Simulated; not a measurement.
# Which axis? Three views of VI₃

VI₃, hexagonal, space group P6₃/mmc (No. 194), with a = 11.230 Å and c = 3.669 Å. This is the relaxed structure, by PBE.

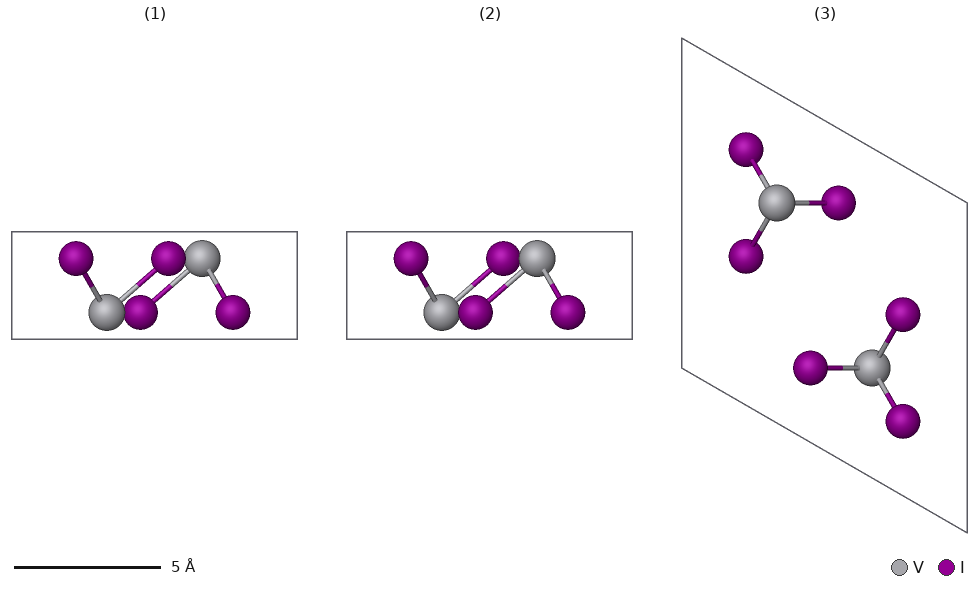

**Which panel looks down c?** Panel (3). Down c the outline of a hexagonal cell is a rhombus with angles of 60° and 120°, 11.23 Å on a side. The other two show rectangles of 9.73 by 3.67 Å, since a and b make an angle of 120° and so one of them is seen foreshortened.

The structure is taken as given: this run doesn't tell whether it is the form that the compound takes at room conditions.

Measured cost: 3.8 min on 4 threads of Arm Neoverse V1, shared host (cell relaxation, PBE, spin-polarised, VI3, 8 atoms, k-mesh 5×5×11, cutoff 420 eV).
